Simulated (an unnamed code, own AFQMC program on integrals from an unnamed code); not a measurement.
**TiCl (doublet): quantum Monte Carlo beside coupled cluster at distance Ti1–Cl2 = 3.506 Å, def2-SVP**

Aim: compute TiCl (doublet) with auxiliary-field quantum Monte Carlo on the same integrals as coupled cluster, and set the energies side by side.

Computed with the unnamed code, Gaussian basis, and an in-house AFQMC program on its integrals; all values are calculated. Level: def2-SVP, frozen cores.

The runs, in order: PBE (unrestricted); r2SCAN (unrestricted); PBE0 (unrestricted); B3LYP (unrestricted); wB97M-V (unrestricted); B2PLYP (unrestricted); CCSD(T) on UHF; CCSDT(Q) on UHF; Phaseless AFQMC, CISD trial on UHF; Phaseless AFQMC, single-determinant trial on UHF.

5 further runs of the same task are left out: 1 for a known fault of the program, 4 that didn't finish. Runs told in other sessions of the task aren't counted.

### 1 The system

The geometry derives from a PBE0/def2-TZVP stationary point (not a proven minimum). One bond is set to the value named and the two fragments are kept rigid.

2 atoms, charge 0, spin multiplicity 2.

Atoms are counted from 1 here; the program's logs count them from 0.

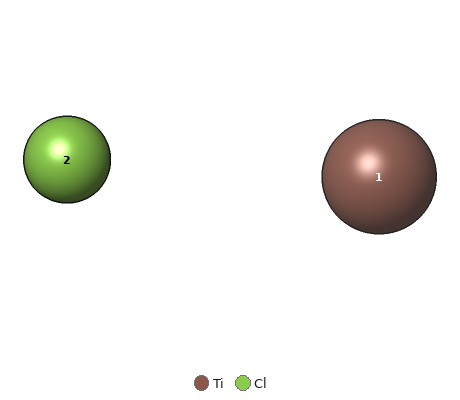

The geometry (titanium brown, chlorine green); atoms are numbered from 1 in the order of the file.

Coordinates:

```
Ti    0.0000    0.0000    0.0000
Cl    0.0000    0.0000    3.5060
```

### 2 PBE (unrestricted)

File in.yaml:

```yaml
crystal:
  periodic: [false, false, false]
  atoms:
    - {symbol: Ti, position_ang: [0.000000, 0.000000, 0.000000]}
    - {symbol: Cl, position_ang: [0.000000, 0.000000, 3.506000]}
basis:
  gaussian: {orbitals: def2-SVP}
magnetization: {spin_polarized: true, initial_magnetization: 1}
hamiltonian: {xc: {name: PBE}}
output: {orbitals: {seedname: orbitals}}
```

Command:

```
$ dft run in.yaml --threads 1 --pin off --events-out ev --progress --plain --max-ram 1382MiB
```

Output:

```text
Functional definition: PBE
  name "PBE"
  cite "Perdew, Burke & Ernzerhof, Phys. Rev. Lett. 77, 3865 (1996) doi:10.1103/PhysRevLett.77.3865"
  parent pbe
  parameter kappa = 0.804
  parameter beta = 0.06672455060314922
  exchange = pbe_x(kappa = kappa, mu = beta*pi^2/3)
  correlation = pbe_c(beta = beta)
575 factors; their error is unknown
mean field evaluation 1: about -35609.5965 eV, gradient 2.4e1 eV
mean field evaluation 2: about -35570.7068 eV, gradient 6.7e1 eV
mean field evaluation 4: about -35526.0985 eV, gradient 1.2e2 eV
mean field evaluation 8: about -35615.5710 eV, gradient 8.1e-1 eV
mean field evaluation 16: about -35615.7192 eV, gradient 1.1e0 eV
mean field evaluation 32: about -35615.7191 eV, gradient 9.4e-4 eV
mean field evaluation 64: about -35615.7276 eV, gradient 1.5e-5 eV
mean field evaluation 96: about -35615.7190 eV, gradient 1.0e-6 eV
mean field evaluation 128: about -35615.7190 eV, gradient 9.6e-7 eV
mean field evaluation 160: about -35615.7460 eV, gradient 2.7e-1 eV
mean field evaluation 192: about -35615.5529 eV, gradient 1.4e-1 eV
mean field evaluation 224: about -35607.1673 eV, gradient 2.7e1 eV
mean field evaluation 256: about -35615.6820 eV, gradient 1.6e0 eV
mean field evaluation 288: about -35615.6252 eV, gradient 5.8e-1 eV
mean field evaluation 320: about -35615.7330 eV, gradient 1.2e0 eV
mean field -35615.72763694 eV, -1308.8538494503 hartree, gradient 6.8e-6 eV, S^2 1.780223; 20 other end points of the search recorded, 0 dependent functions left out
reference -35615.72768832 eV, -1308.8538513383 hartree; 20, 19 occupied and 29, 30 virtual orbitals, 575 factors
Total energy: -35615.72768832 eV, -1308.8538513383 hartree
```

It took 24 s on 1 thread of AMD EPYC 9R45 (Zen 5), shared host.

From the report: ⟨S²⟩ of the determinant 1.780 (pure doublet: 0.75). The determinant of PBE (⟨S²⟩ 1.78) is far from a pure spin state, so its energy mixes those of several spin states; that is harmless only where they are near-degenerate.

### 3 r2SCAN (unrestricted)

in.yaml, as its differences from that of step 2:

```diff
@@ -8,3 +8,2 @@
 magnetization: {spin_polarized: true, initial_magnetization: 1}
-hamiltonian: {xc: {name: PBE}}
-output: {orbitals: {seedname: orbitals}}
+hamiltonian: {xc: {name: r2SCAN}}
```

The command is unchanged.

Output (excerpt; [...] marks lines left out):

```text
Functional definition: r2SCAN
  name "r2SCAN"
  cite "Furness, Kaplan, Ning, Perdew & Sun, J. Phys. Chem. Lett. 11, 8208 (2020) doi:10.1021/acs.jpclett.0c02405"
  cite "Furness, Kaplan, Ning, Perdew & Sun, J. Phys. Chem. Lett. 11, 9248 (2020) doi:10.1021/acs.jpclett.0c03077"
  parent r2scan
[...]
575 factors; their error is unknown
[...]
mean field -35625.55182871 eV, -1309.2148818389 hartree, gradient 2.3e-6 eV, S^2 1.808312; 15 other end points of the search recorded, 0 dependent functions left out
reference -35625.55185457 eV, -1309.2148827890 hartree; 20, 19 occupied and 29, 30 virtual orbitals, 575 factors
Total energy: -35625.55185457 eV, -1309.2148827890 hartree
```

Wall time 48 s (1 thread of AMD EPYC 9R45 (Zen 5), shared host).

From the report: ⟨S²⟩ of the determinant 1.808 (pure doublet: 0.75). The determinant of r2SCAN (⟨S²⟩ 1.81) is far from a pure spin state, so its energy mixes those of several spin states; that is harmless only where they are near-degenerate.

### 4 PBE0 (unrestricted)

in.yaml, as its differences from that of step 3:

```diff
@@ -8,2 +8,3 @@
 magnetization: {spin_polarized: true, initial_magnetization: 1}
-hamiltonian: {xc: {name: r2SCAN}}
+hamiltonian: {xc: {name: PBE0}}
+output: {orbitals: {seedname: orbitals}}
```

The command is unchanged.

Output (excerpt; [...] marks lines left out):

```text
Functional definition: PBE0
  name "PBE0"
  cite "Adamo & Barone, J. Chem. Phys. 110, 6158 (1999) doi:10.1063/1.478522"
  cite "Perdew, Burke & Ernzerhof, Phys. Rev. Lett. 77, 3865 (1996) doi:10.1103/PhysRevLett.77.3865"
  parent pbe
[...]
510 factors; integrals over basis functions are off by at most 2.6e-4 eV
[...]
mean field -35617.69502944 eV, -1308.9261497912 hartree, gradient 8.1e-6 eV, S^2 1.803543; 15 other end points of the search recorded, 0 dependent functions left out
reference -35617.69506729 eV, -1308.9261511819 hartree; 20, 19 occupied and 29, 30 virtual orbitals, 510 factors
Total energy: -35617.69506729 eV, -1308.9261511819 hartree
```

Wall time 17 s (1 thread of AMD EPYC 9R45 (Zen 5), shared host).

From the report: ⟨S²⟩ of the determinant 1.804 (pure doublet: 0.75). The determinant of PBE0 (⟨S²⟩ 1.80) is far from a pure spin state, so its energy mixes those of several spin states; that is harmless only where they are near-degenerate.

### 5 B3LYP (unrestricted)

in.yaml, as its differences from that of step 4:

```diff
@@ -8,3 +8,2 @@
 magnetization: {spin_polarized: true, initial_magnetization: 1}
-hamiltonian: {xc: {name: PBE0}}
-output: {orbitals: {seedname: orbitals}}
+hamiltonian: {xc: {name: B3LYP}}
```

Same command.

Output (excerpt; [...] marks lines left out):

```text
Functional definition: B3LYP
  name "B3LYP"
  cite "Stephens, Devlin, Chabalowski & Frisch, J. Phys. Chem. 98, 11623 (1994) doi:10.1021/j100096a001"
  cite "Becke, Phys. Rev. A 38, 3098 (1988) doi:10.1103/PhysRevA.38.3098"
  cite "Lee, Yang & Parr, Phys. Rev. B 37, 785 (1988) doi:10.1103/PhysRevB.37.785"
  cite "Vosko, Wilk & Nusair, Can. J. Phys. 58, 1200 (1980) doi:10.1139/p80-159"
[...]
510 factors; integrals over basis functions are off by at most 2.6e-4 eV
[...]
mean field -35628.25563041 eV, -1309.3142447186 hartree, gradient 5.7e-6 eV, S^2 1.804030; 23 other end points of the search recorded, 0 dependent functions left out
reference -35628.25584076 eV, -1309.3142524487 hartree; 20, 19 occupied and 29, 30 virtual orbitals, 510 factors
Total energy: -35628.25584076 eV, -1309.3142524487 hartree
```

It took 24 s on 1 thread of AMD EPYC 9R45 (Zen 5), shared host.

From the report: ⟨S²⟩ of the determinant 1.804 (pure doublet: 0.75). The determinant of B3LYP (⟨S²⟩ 1.80) is far from a pure spin state, so its energy mixes those of several spin states; that is harmless only where they are near-degenerate.

### 6 wB97M-V (unrestricted)

in.yaml, as its differences from that of step 5:

```diff
@@ -8,2 +8,3 @@
 magnetization: {spin_polarized: true, initial_magnetization: 1}
-hamiltonian: {xc: {name: B3LYP}}
+hamiltonian: {xc: {name: wB97M-V}}
+output: {orbitals: {seedname: orbitals}}
```

Launched as before.

Output (excerpt; [...] marks lines left out):

```text
Functional definition: wB97M-V
  name "wB97M-V"
  cite "Mardirossian & Head-Gordon, J. Chem. Phys. 144, 214110 (2016) doi:10.1063/1.4952647"
  cite "Becke, J. Chem. Phys. 107, 8554 (1997) doi:10.1063/1.475007"
  cite "Vydrov & Van Voorhis, J. Chem. Phys. 133, 244103 (2010) doi:10.1063/1.3521275"
  # Of w^i u^j: cxij and so on, Table III.
[...]
  gx(w, u) = 1 - cx + cx01*u + cx10*w
  gss(w, u) = css00 + css04*u^4 + css10*w + css20*w^2 + css43*w^4*u^3
  gos(w, u) = cos00 + cos10*w + (cos20 + cos21*u)*w^2 + (cos60 + cos61*u)*w^6
[...]
      + integral(e_c_pw_mod_opposite_spin*gos(b97_w_opposite, b97_u_opposite)) + vv10(b, c)
510 factors; integrals over basis functions are off by at most 2.6e-4 eV
98 factors; integrals over basis functions are off by at most 3.4e-4 eV
[...]
mean field -35625.20041014 eV, -1309.2019674445 hartree, gradient 5.2e-6 eV, S^2 1.781187; 12 other end points of the search recorded, 0 dependent functions left out
reference -35625.20045588 eV, -1309.2019691253 hartree; 20, 19 occupied and 29, 30 virtual orbitals, 510 factors
Total energy: -35625.20045588 eV, -1309.2019691253 hartree
```

It took 80 s on 1 thread of AMD EPYC 9R45 (Zen 5), shared host; peak memory 0.31 GiB.

From the report: ⟨S²⟩ of the determinant 1.781 (pure doublet: 0.75). The determinant of wB97M-V (⟨S²⟩ 1.78) is far from a pure spin state, so its energy mixes those of several spin states; that is harmless only where they are near-degenerate.

### 7 B2PLYP (unrestricted)

in.yaml, as its differences from that of step 6:

```diff
@@ -8,3 +8,3 @@
 magnetization: {spin_polarized: true, initial_magnetization: 1}
-hamiltonian: {xc: {name: wB97M-V}}
-output: {orbitals: {seedname: orbitals}}
+hamiltonian: {xc: {name: B2PLYP}}
+correlation: {electrons: outside_noble_gas}
```

Same command.

Output (excerpt; [...] marks lines left out):

```text
Functional definition: B2PLYP
  name "B2PLYP"
  cite "Grimme, J. Chem. Phys. 124, 034108 (2006) doi:10.1063/1.2148954"
  cite "Becke, Phys. Rev. A 38, 3098 (1988) doi:10.1103/PhysRevA.38.3098"
  cite "Lee, Yang & Parr, Phys. Rev. B 37, 785 (1988) doi:10.1103/PhysRevB.37.785"
[...]
510 factors; integrals over basis functions are off by at most 2.6e-4 eV
[...]
mean field -35615.20068847 eV, -1308.8344844513 hartree, gradient 3.0e-6 eV, S^2 1.788260; 13 other end points of the search recorded, 0 dependent functions left out
14 core orbitals not correlated: weight in the atoms' cores, before any rotation towards them, 1.000 or more for the frozen orbitals, at most 0.000 for the correlated occupied ones
reference -35615.20082010 eV, -1308.8344892886 hartree; 6, 5 occupied and 29, 30 virtual orbitals, 510 factors
second order -5.01588774 eV of doubles, -0.00000000 eV of singles
Total energy: -35616.55510979 eV, -1308.8842585168 hartree
```

It took 23 s on 1 thread of AMD EPYC 9R45 (Zen 5), shared host.

From the report: ⟨S²⟩ of the determinant 1.788 (pure doublet: 0.75). The determinant of B2PLYP (⟨S²⟩ 1.79) is far from a pure spin state, so its energy mixes those of several spin states; that is harmless only where they are near-degenerate.

(Continued in part 2 of 2.)
